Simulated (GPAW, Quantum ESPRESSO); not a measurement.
## Near-edge structure at the Fe K edge of ZnFe3C (Pm-3m)

Aim: the Fe K edge of ZnFe3C (Pm-3m) by two routes, a Lanczos recursion (XSpectra) and a sum over empty bands (GPAW), to see which features are robust.

Program: Quantum ESPRESSO 7.5. Level of theory: core-hole supercells, plane-wave PAW LDA (first program; GPAW 26.7.0 follows as the second). Results are calculated unless marked as measured.

## (1) The structure

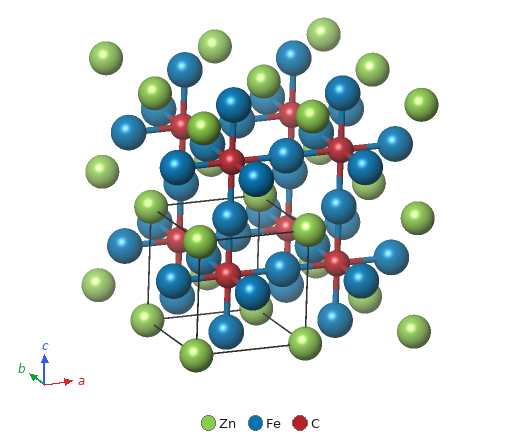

The cell as given, slightly off an axis (zinc green, iron blue, carbon red). 2×2×2 cells are drawn. Some periodic images of atoms are drawn too.

Coordinates:

```cif
data_structure
_symmetry_space_group_name_H-M 'Pm-3m'
_symmetry_Int_Tables_number 221
_cell_length_a 3.7729
_cell_length_b 3.7729
_cell_length_c 3.7729
_cell_angle_alpha 90.000
_cell_angle_beta 90.000
_cell_angle_gamma 90.000
_cell_volume 53.71
loop_
_atom_site_label
_atom_site_type_symbol
_atom_site_symmetry_multiplicity
_atom_site_Wyckoff_symbol
_atom_site_fract_x
_atom_site_fract_y
_atom_site_fract_z
_atom_site_occupancy
Zn1 Zn 1 a 0.00000 0.00000 0.00000 1
Fe1 Fe 3 c 0.50000 0.50000 0.00000 1
C1 C 1 b 0.50000 0.50000 0.50000 1
```

## (2) Ground state of the crystal (Quantum ESPRESSO)

A plain self-consistent run shows whether there is a gap and which moments survive; both decide the set-up of the core-hole run.

The PAW data sets are made with ld1.x, with reconstruction data.

The input, scf.in:

```
&control
   calculation='scf', prefix='x', pseudo_dir='../pp', outdir='tmp', tprnfor=.true.
/
&system
   ibrav=0, nat=5, ntyp=4, nbnd=30
   ecutwfc=52, ecutrho=400
   occupations='smearing', smearing='mv', degauss=0.015
   nspin=2
   starting_magnetization(2)=0.50
   starting_magnetization(3)=0.50
/
&electrons
   conv_thr=5.0e-08, electron_maxstep=120
   mixing_beta=0.3, mixing_mode='local-TF'
/
ATOMIC_SPECIES
Zn 1.0 Zn.lda-dn-kjpaw.UPF
Fe3 1.0 Fe.lda-n-kjpaw.UPF
Fe 1.0 Fe.lda-n-kjpaw.UPF
C 1.0 C.lda-n-kjpaw.UPF
CELL_PARAMETERS angstrom
  3.77289000 0.00000000 0.00000000
  0.00000000 3.77289000 0.00000000
  0.00000000 0.00000000 3.77289000
ATOMIC_POSITIONS crystal
Zn   0.00000000 0.00000000 0.00000000
Fe3  0.50000000 0.50000000 0.00000000
Fe   0.00000000 0.50000000 0.50000000
Fe   0.50000000 0.00000000 0.50000000
C    0.50000000 0.50000000 0.50000000
K_POINTS automatic
7 7 7 0 0 0
```

On the command line:

```console
> OMP_NUM_THREADS=1 mpirun --oversubscribe --bind-to none -np 4 pw.x -nk 4 -in scf.in > scf.out
```

The program printed:

```text
     [... banner and references ...]
using ibrav=0 with symmetry is DISCOURAGED, use correct ibrav instead

     G-vector sticks info
     --------------------

     Using Slab Decomposition

     bravais-lattice index     =            0
     lattice parameter (alat)  =       7.1297  a.u.
     unit-cell volume          =     362.4257 (a.u.)^3
     number of atoms/cell      =            5
     number of atomic types    =            4
     number of electrons       =        40.00
     number of Kohn-Sham states=           30
     kinetic-energy cutoff     =      52.0000  Ry
     charge density cutoff     =     400.0000  Ry
     scf convergence threshold =      5.0E-08
     mixing beta               =       0.3000
     number of iterations used =            8  local-TF  mixing
     Exchange-correlation= SLA  PZ   NOGX NOGC
                           (   1   1   0   0   0   0   0)

     celldm(1)=   7.129729  celldm(2)=   0.000000  celldm(3)=   0.000000
     celldm(4)=   0.000000  celldm(5)=   0.000000  celldm(6)=   0.000000

     crystal axes: (cart. coord. in units of alat)
               a(1) = (   1.000000   0.000000   0.000000 )
               a(2) = (   0.000000   1.000000   0.000000 )
               a(3) = (   0.000000   0.000000   1.000000 )

     reciprocal axes: (cart. coord. in units 2 pi/alat)
               b(1) = (  1.000000  0.000000  0.000000 )
               b(2) = (  0.000000  1.000000  0.000000 )
               b(3) = (  0.000000  0.000000  1.000000 )

     PseudoPot. #1 for Zn:     Pseudo is Projector augmented-wave + core cor, Zval = 12.0

     PseudoPot. #2 for Fe:     Pseudo is Projector augmented-wave + core cor, Zval =  8.0

     PseudoPot. #3 for Fe:     Pseudo is Projector augmented-wave + core cor, Zval =  8.0

     ../pp/C.lda-n-kjpaw.UPF
     Pseudo is Projector augmented-wave + core cor, Zval =  4.0
     Shape of augmentation charge: PSQ
     Using radial grid of 1073 points,  4 beta functions with:
                l(1) =   0
                l(2) =   0
                l(3) =   1
                l(4) =   1
     Q(r) pseudized with 0 coefficients

     atomic species   valence    mass     pseudopotential
     Zn               12.00     1.00000     Zn( 1.00)
     Fe3               8.00     1.00000     Fe( 1.00)
     Fe                8.00     1.00000     Fe( 1.00)
     C                 4.00     1.00000     C ( 1.00)

     Starting magnetic structure
     atomic species   magnetization
     Zn              0.000
     Fe3             0.500
     Fe              0.500
     C               0.000

     16 Sym. Ops., with inversion, found

   Cartesian axes

     site n.     atom                  positions (alat units)
         1        Zn     tau(   1) = (   0.0000000   0.0000000   0.0000000  )
         2        Fe3    tau(   2) = (   0.5000000   0.5000000   0.0000000  )
         3        Fe     tau(   3) = (   0.0000000   0.5000000   0.5000000  )
         4        Fe     tau(   4) = (   0.5000000   0.0000000   0.5000000  )
         5        C      tau(   5) = (   0.5000000   0.5000000   0.5000000  )

     number of k points=    40  Marzari-Vanderbilt smearing, width (Ry)=  0.0150
                       cart. coord. in units 2pi/alat
        k(    1) = (   0.0000000   0.0000000   0.0000000), wk =   0.0029155
        k(    2) = (   0.0000000   0.0000000   0.1428571), wk =   0.0058309
        k(    3) = (   0.0000000   0.0000000   0.2857143), wk =   0.0058309
        k(    4) = (   0.0000000   0.0000000   0.4285714), wk =   0.0058309
        k(    5) = (   0.0000000   0.1428571   0.1428571), wk =   0.0233236
[...]
k(   38) = (   0.4285714   0.4285714   0.1428571), wk =   0.0233236
        k(   39) = (   0.2857143   0.4285714   0.2857143), wk =   0.0466472
        k(   40) = (   0.4285714   0.4285714   0.2857143), wk =   0.0233236

[...]
iteration # 12     ecut=    52.00 Ry     beta= 0.30
     Davidson diagonalization with overlap
     ethr =  3.48E-09,  avg # of iterations =  2.9

     total energy              =    -668.01432133 Ry
     estimated scf accuracy    <       0.00000066 Ry

     total magnetization       =     4.08 Bohr mag/cell
     absolute magnetization    =     4.62 Bohr mag/cell

     iteration # 13     ecut=    52.00 Ry     beta= 0.30
     Davidson diagonalization with overlap
     ethr =  1.66E-09,  avg # of iterations =  1.7

     total energy              =    -668.01432146 Ry
     estimated scf accuracy    <       0.00000011 Ry

     total magnetization       =     4.08 Bohr mag/cell
     absolute magnetization    =     4.62 Bohr mag/cell

     iteration # 14     ecut=    52.00 Ry     beta= 0.30
     Davidson diagonalization with overlap
     ethr =  2.77E-10,  avg # of iterations =  2.7

     Magnetic moment per site  (integrated on atomic sphere of radius R)
     atom   1 (R=0.292)  charge= 10.8098  magn= -0.0464
     atom   2 (R=0.206)  charge=  5.2351  magn=  1.3020
     atom   3 (R=0.206)  charge=  5.2351  magn=  1.3018
     atom   4 (R=0.206)  charge=  5.2351  magn=  1.3018
     atom   5 (R=0.206)  charge=  2.9273  magn= -0.1091

     End of self-consistent calculation

 ------ SPIN UP ------------

          k = 0.0000 0.0000 0.0000 (  2301 PWs)   bands (ev):

    -1.0641   5.1078   5.4052   5.4052   5.5740   5.5740   5.5740   9.0628
     9.0628   9.0629   9.3671   9.3671   9.3671   9.7182   9.7183  11.1987
    11.1989  11.1989  11.3600  11.3602  12.3078  12.3398  12.3398  12.3399
    16.3245  17.0645  17.0645  17.0646  19.5044  19.5044

          k = 0.0000 0.0000 0.1429 (  2297 PWs)   bands (ev):

    -0.9192   5.1992   5.4296   5.4632   5.5789   5.5789   5.5855   8.5117
     8.8178   8.8178   9.0770   9.4663   9.4663   9.6952   9.8222  11.1606
[...]
16.1102  16.9792  17.2678  17.2678  19.5686  20.5410

          k = 0.0000 0.0000 0.2857 (  2304 PWs)   bands (ev):

[...]
16.1121  16.9015  17.7098  17.7098  19.7816  22.5722

          k = 0.0000 0.0000 0.4286 (  2288 PWs)   bands (ev):

[...]
16.2706  16.8400  18.0385  18.0385  20.1532  21.4298

          k = 0.0000 0.1429 0.1429 (  2289 PWs)   bands (ev):

[...]
15.8260  17.0948  17.2556  17.4745  20.2069  21.0882

[...]
------ SPIN DOWN ----------

[...]
k = 0.4286 0.4286 0.1429 (  2288 PWs)   bands (ev):

[...]
15.4081  17.7468  18.1856  19.4424  20.0624  22.1867

          k = 0.2857 0.4286 0.2857 (  2296 PWs)   bands (ev):

[...]
15.8514  16.0216  17.2664  19.1279  21.3131  22.2572

          k = 0.4286 0.4286 0.2857 (  2308 PWs)   bands (ev):

     1.2100   5.1906   5.1927   5.4666   5.7466   5.8202   6.2233   6.2719
     6.7796   7.6755  10.1919  10.3569  10.9216  11.4471  11.4508  11.7895
    11.8700  11.8784  11.9962  13.0586  13.1966  13.4089  13.9728  14.1574
    15.7469  16.4270  16.8314  17.9083  21.7377  23.0826

     the Fermi energy is    12.4172 ev

!    total energy              =    -668.01432148 Ry
     total all-electron energy =    -11285.756378 Ry
     estimated scf accuracy    <       0.00000003 Ry
     smearing contrib. (-TS)   =       0.00182923 Ry
     internal energy E=F+TS    =    -668.01615071 Ry

     The total energy is F=E-TS. E is the sum of the following terms:
     one-electron contribution =     -39.77190133 Ry
     hartree contribution      =      72.62343683 Ry
     xc contribution           =    -141.86057007 Ry
     ewald contribution        =    -231.89581056 Ry
     one-center paw contrib.   =    -327.11130558 Ry

     total magnetization       =     4.08 Bohr mag/cell
     absolute magnetization    =     4.62 Bohr mag/cell

     convergence has been achieved in  14 iterations

     Forces acting on atoms (cartesian axes, Ry/au):

     atom    1 type  1   force =     0.00000000    0.00000000    0.00000000
     atom    2 type  2   force =     0.00000000    0.00000000    0.00000000
     atom    3 type  3   force =     0.00000000    0.00000000    0.00000000
     atom    4 type  3   force =     0.00000000    0.00000000    0.00000000
     atom    5 type  4   force =     0.00000000    0.00000000    0.00000000

     Total force =     0.000000     Total SCF correction =     0.000000

     XML data file, charge density, pseudopotentials, collected wavefunctions

=------------------------------------------------------------------------------=
   JOB DONE.
=------------------------------------------------------------------------------=
```

Run time: 32 s. Hardware: 4 MPI ranks of Arm Neoverse V2, shared host; peak memory 0.15 GiB.

Absorbing atoms carry a label of their own (element plus a letter or digit), as the spectrum program needs them as separate species.

The mesh shows no gap, so the system is treated as a metal and the core electron is put at the Fermi level (neutral cell).

Site moments (μB): -0.05, 1.30, 1.30, 1.30, -0.11.

## (3) Spectrum without a core hole, Fe atom 2 (Quantum ESPRESSO)

This cheap baseline ignores the attraction of the hole: it shows the absorber's empty states as they are in the ground state.

The absorber has 2 C at 1.89 Å (linear, site symmetry 4/mmm).

The input, xspectra.in:

```
&input_xspectra
   calculation='xanes_dipole', edge='K'
   prefix='x', outdir='tmp', xiabs=2, xe0=12.4172
   xonly_plot=.false., x_save_file='xanes.sav'
   xniter=3000, xcheck_conv=20, xerror=0.005
   xcoordcrys=.false., xepsilon(1)=1, xepsilon(2)=0, xepsilon(3)=0
/
&plot
   xnepoint=267, xemin=-10, xemax=45, terminator=.true., cut_occ_states=.true.
   xgamma=0.62
/
&pseudos
   filecore='../Fe.wfc'
/
&cut_occ
   cut_desmooth=0.1, cut_stepl=0.05, cut_stepu=0.05, cut_ierror=1e-5
/
6 6 6 0 0 0
```

On the command line:

```console
> OMP_NUM_THREADS=1 mpirun --oversubscribe --bind-to none -np 4 xspectra.x -nk 4 -in xspectra.in > xspectra.out
```

The program printed:

```text
     [... banner and references ...]
Reading input_file

     calculation: xanes_dipole

     xepsilon  [cartesian coordinates]:   1.000000   0.000000   0.000000

     xonly_plot: FALSE
        => complete calculation: Lanczos + spectrum plot

     filecore (core-wavefunction file): ../Fe.wfc

     main plot parameters:
        cut_occ_states: TRUE
        gamma_mode:  constant
        -> using xgamma [eV]:  0.62
        xemin [eV]: -10.00
        xemax [eV]:  45.00
        xnepoint:  267
        xe0 [eV]:  12.417200 (energy zero read in input file)

[...]
Results of STEP 1 successfully written in x_save_file
     x_save_file name:
     ->  xanes.sav
     x_save_file version:  2

     ... End STEP 1 ...

     ... Begin STEP 2 ...

     The spectrum is calculated using the following parameters:
        xe0 [eV]:   12.4172
        the occupied states are elimintate from the spectrum
        xemin [eV]: -10.00
        xemax [eV]:  45.00
        xnepoint:  267
        constant broadening parameter [eV]:    0.620
        Core level energy [eV]:  -7112.
         (from electron binding energy of neutral atoms in X-ray data booklet)

     Cross-section successfully written in xanes.dat

     ... End STEP 2 ...

                                END JOB XSpectra
```

Run time: 69 s. Hardware: 4 MPI ranks; peak memory 0.1 GiB; 4.6 min of CPU time.

The Fe K spectrum, Fe atom 2, no core hole (energy from the energy zero of the input (xe0, at the border of filled and empty states); intensity scaled to a mean of 1 over the first 20 eV; the points at xe0, where the cut of filled states can leave a spike, are interpolated):

| E (eV) | intensity |
| --- | --- |
| -2.0 | 0.05 |
| -0.5 | 0.11 |
| 1.0 | 0.33 |
| 2.5 | 0.33 |
| 4.0 | 0.43 |
| 5.5 | 0.59 |
| 7.0 | 0.47 |
| 8.5 | 0.83 |
| 10.0 | 1.57 |
| 11.5 | 1.11 |
| 13.0 | 1.14 |
| 14.5 | 1.33 |
| 16.0 | 1.41 |
| 17.5 | 1.56 |
| 19.0 | 1.90 |
| 20.5 | 1.83 |
| 22.0 | 2.32 |
| 23.5 | 1.67 |
| 25.0 | 1.65 |
| 26.5 | 1.67 |
| 28.0 | 1.55 |
| 29.5 | 1.58 |
| 31.0 | 1.69 |

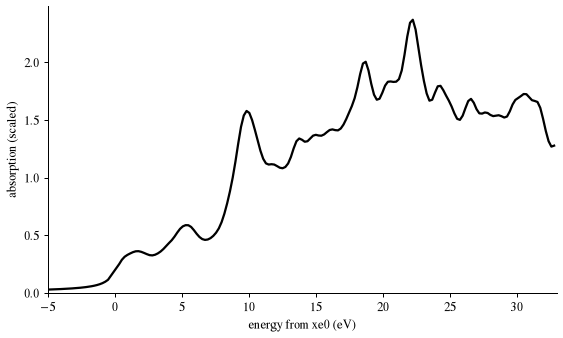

The Fe K edge, Fe atom 2, no core hole: main maxima at 18.7, 22.3 and 24.3 eV.

Main maxima below 30 eV (height): 5.3 eV (0.59), 9.8 eV (1.58), 18.7 eV (2.01), 22.3 eV (2.37), 24.3 eV (1.80) and 26.6 eV (1.68). A K edge sees empty p states. The first eV above the zero hold little dipole weight, as the lowest empty bands are of d character; the main edge, of 4p character, rises through 0.6 near 8 eV above the zero.

## (4) Supercell without a hole, the energy reference (Quantum ESPRESSO)

The photon energy needs a difference of total energies, so the cell and mesh of the coming hole run are first run without a hole.

The input, scf.in:

```
&control
   calculation='scf', prefix='x', pseudo_dir='../pp', outdir='tmp', tprnfor=.true.
/
&system
   ibrav=0, nat=10, ntyp=3, nbnd=61
   ecutwfc=52, ecutrho=400
   occupations='smearing', smearing='mv', degauss=0.015
   nspin=2
   starting_magnetization(2)=0.50
/
&electrons
   conv_thr=1.0e-07, electron_maxstep=120
   mixing_beta=0.3, mixing_mode='local-TF'
/
ATOMIC_SPECIES
Zn 1.0 Zn.lda-dn-kjpaw.UPF
Fe 1.0 Fe.lda-n-kjpaw.UPF
C 1.0 C.lda-n-kjpaw.UPF
CELL_PARAMETERS angstrom
  3.77289000 0.00000000 3.77289000
  0.00000000 3.77289000 3.77289000
  -3.77289000 0.00000000 3.77289000
ATOMIC_POSITIONS crystal
Zn   0.00000000 0.00000000 0.00000000
Zn   0.50000000 0.00000000 0.50000000
Fe   0.00000000 0.50000000 0.50000000
Fe   0.50000000 0.50000000 0.00000000
Fe   0.00000000 0.50000000 0.00000000
Fe   0.50000000 0.50000000 0.50000000
Fe   0.50000000 0.00000000 0.00000000
Fe   0.00000000 0.00000000 0.50000000
C    0.25000000 0.50000000 0.75000000
C    0.75000000 0.50000000 0.25000000
K_POINTS automatic
7 7 7 0 0 0
```

On the command line:

```console
> OMP_NUM_THREADS=1 mpirun --oversubscribe --bind-to none -np 4 pw.x -nk 4 -in scf.in > scf.out
```

The program printed:

```text
     [... banner and references ...]
[banner, memory and clock lines left out]
Found identity + ( -0.5000  0.0000 -0.5000) symmetry
     This is a supercell, fractional translations are disabled
     using ibrav=0 with symmetry is DISCOURAGED, use correct ibrav instead

     G-vector sticks info

     bravais-lattice index     =            0
     lattice parameter (alat)  =      10.0830  a.u.
[...]
atom    2 type  1   force =     0.00000000   -0.00000000    0.00000000
     atom    3 type  2   force =     0.00000000   -0.00000000    0.00000000
[...]
atom    9 type  3   force =    -0.00000000   -0.00000000    0.00000000
     atom   10 type  3   force =     0.00000000    0.00000000   -0.00000000

     Total force =     0.000000     Total SCF correction =     0.000000

     XML data file, charge density, pseudopotentials, collected wavefunctions
[key lines of the parts left out:]
!    total energy              =   -1336.02865323 Ry
total magnetization       =     8.16 Bohr mag/cell
the Fermi energy is    12.4180 ev
convergence has been achieved in  13 iterations
```

Elapsed: 82 s, on 4 MPI ranks; peak memory 0.28 GiB; 5.5 min of CPU time.

Reference energy: -307101.076 eV with the cores included.

## (5) The atom with a core hole (Quantum ESPRESSO)

The frozen core must hold the hole, so the absorber gets a data set of its own.

The input, Fe.lda-n-kjpaw-1sch.ld1.in:

```
&input
   title='Fe', zed=26., rel=1, iswitch=3, dft='PZ',
   config='1s1 2s2 2p6 3s2 3p6 4s1.7 4p0 3d7.3'
/
&inputp
   file_pseudopw='Fe.lda-n-kjpaw-1sch.UPF', author='',
   lpaw=.true.,
   pseudotype=3,
   lloc=-1,
   rcloc=2.1,
   which_augfun='PSQ',
   rmatch_augfun_nc=.true.,
   nlcc=.true.,
   new_core_ps=.true.,
   rcore=1.2,
   tm=.true.,
   zval=9,
   lgipaw_reconstruction=.true., use_paw_as_gipaw=.true.
/
6
4S  1  0  1.70  0.00  1.30  2.20  0.0
4S  1  0  0.00  6.00  1.30  2.20  0.0
4P  2  1  0.00  0.00  1.30  2.20  0.0
4P  2  1  0.00  6.00  1.30  2.20  0.0
3D  3  2  7.30  0.00  1.30  1.80  0.0
3D  3  2  0.00  0.05  1.30  1.80  0.0
```

On the command line:

```console
> ld1.x < Fe.lda-n-kjpaw-1sch.ld1.in > Fe.lda-n-kjpaw-1sch.ld1.out
```

The program printed:

```text
     [... banner and references ...]
PAW data will be used for GIPAW calculation
     --------------------------- All-electron run ----------------------------

     Fe
     scalar relativistic calculation

     atomic number is 26.00
     dft =PZ   lsd =0 sic =0 latt =0  beta=0.20 tr2=1.0E-14
     Exchange-correlation= PZ
                           (   1   1   0   0   0   0   0)
     mesh =1191 r(mesh) = 101.18024 a.u. xmin = -7.00 dx = 0.01250
     1 Ry =  13.60569312 eV, c = 137.03599908

     n l     nl                  e(Ry)          e(Ha)          e(eV)
     1 0     1S 1( 1.00)      -534.5135      -267.2567     -7272.4265
     2 0     2S 1( 2.00)       -64.1625       -32.0812      -872.9747
     2 1     2P 1( 6.00)       -56.2678       -28.1339      -765.5629
[...]
final scf error:  2.6E-15 reached in  28 iterations

     Etot =   -2017.132461 Ry,   -1008.566231 Ha,  -27444.485255 eV

     Ekin =    2036.067754 Ry,    1018.033877 Ha,   27702.113038 eV
     Encl =   -4959.580555 Ry,   -2479.790277 Ha,  -67478.531049 eV
     Eh   =     999.871216 Ry,     499.935608 Ha,   13603.940925 eV
     Exc  =     -93.490876 Ry,     -46.745438 Ha,   -1272.008169 eV

     normalization and overlap integrals

     s(1S/1S) =  1.000000  <r> =   0.0579  <r2> =    0.0045  r(max) =   0.0380
     s(1S/2S) = -0.003285
     s(1S/3S) = -0.001214
     s(1S/4S) = -0.000296
     s(2S/2S) =  1.000000  <r> =   0.2600  <r2> =    0.0798  r(max) =   0.2186
[...]
s(2P/2P) =  1.000000  <r> =   0.2260  <r2> =    0.0627  r(max) =   0.1724
     s(2P/3P) = -0.000572
     s(2P/4P) = -0.000089
     s(3S/3S) =  1.000000  <r> =   0.7877  <r2> =    0.7176  r(max) =   0.6817
[...]
Ekin =    2036.067754 Ry,    1018.033877 Ha,   27702.113038 eV
     Encl =   -4959.580555 Ry,   -2479.790277 Ha,  -67478.531049 eV
     Eh   =     999.871216 Ry,     499.935608 Ha,   13603.940925 eV
     Exc  =     -93.490876 Ry,     -46.745438 Ha,   -1272.008169 eV

     normalization and overlap integrals

[...]
s(2S/4S) = -0.000169
     s(2P/2P) =  1.000000  <r> =   0.2260  <r2> =    0.0627  r(max) =   0.1724
     s(2P/3P) = -0.000572
     s(2P/4P) = -0.000089
     s(3S/3S) =  1.000000  <r> =   0.7877  <r2> =    0.7176  r(max) =   0.6817
     s(3S/4S) = -0.000098
     s(3P/3P) =  1.000000  <r> =   0.8212  <r2> =    0.7977  r(max) =   0.6817
     s(3P/4P) = -0.000054
     s(4S/4S) =  1.000000  <r> =   2.9772  <r2> =   10.3591  r(max) =   2.3795
     s(4P/4P) =  1.000000  <r> =   4.4256  <r2> =   23.6911  r(max) =   3.3348
     s(3D/3D) =  1.000000  <r> =   1.0930  <r2> =    1.6401  r(max) =   0.6649

     ------------------------ End of All-electron run ------------------------

     ---------------------- Testing the pseudopotential ----------------------

     Fe
     scalar relativistic calculation

     atomic number is 26.00   valence charge is  9.00
     dft = SLA  PZ   NOGX NOGC   lsd =0 sic =0 latt =0  beta=0.20 tr2=1.0E-14
     mesh =1191 r(mesh) = 101.18024 xmin = -7.00 dx = 0.01250

     n l     nl             e AE (Ry)        e PS (Ry)    De AE-PS (Ry)
[...]
2 1     4P   1( 0.00)       -0.09387       -0.09387        0.00000
     3 2     3D   1( 7.30)       -0.54324       -0.54324        0.00000

     eps = 2.0E-15  iter =  4

     Etot =   -2017.132461 Ry,   -1008.566231 Ha,  -27444.485255 eV
     Etotps =  -136.561807 Ry,     -68.280903 Ha,   -1858.018033 eV

     Ekin =     119.187971 Ry,      59.593985 Ha,    1621.634954 eV
     Encl =    -219.122475 Ry,    -109.561237 Ha,   -2981.313148 eV
     Ehrt =      56.863568 Ry,      28.431784 Ha,     773.668251 eV
     Ecxc =     -93.490870 Ry,     -46.745435 Ha,   -1272.008090 eV
     (Ecc =     -15.854693 Ry,      -7.927347 Ha,    -215.714093 eV)

     ---------------------- End of pseudopotential test ----------------------
```

It took 0.71 s on 1 MPI rank; peak memory 0.12 GiB.

Removing the core electron and adding it to the valence shell costs the free atom 7119.6 eV.

(Continued in part 2 of 4.)

[Banner, clock and machine lines of the logs are left out without a mark of their own.]

[Logs are printed without paths, hosts, clocks, repeated set-up lines and the standing remarks that a program may print on its own settings, such as how far it seeks lower states.]

[Hosts, paths, dates, database ids (printed as entryN), source tags and the programs' standing remarks are cut or masked in the printed files.]

[Lists of maxima count a maximum above −3 eV only where it reaches 4 % of the highest in the window and stands out from its surroundings by 2 % of it (1.5 % where it reaches 55 %); shoulders and weaker maxima are passed over, and of the rest the first, up to two pre-edge ones and the few strongest are named.]
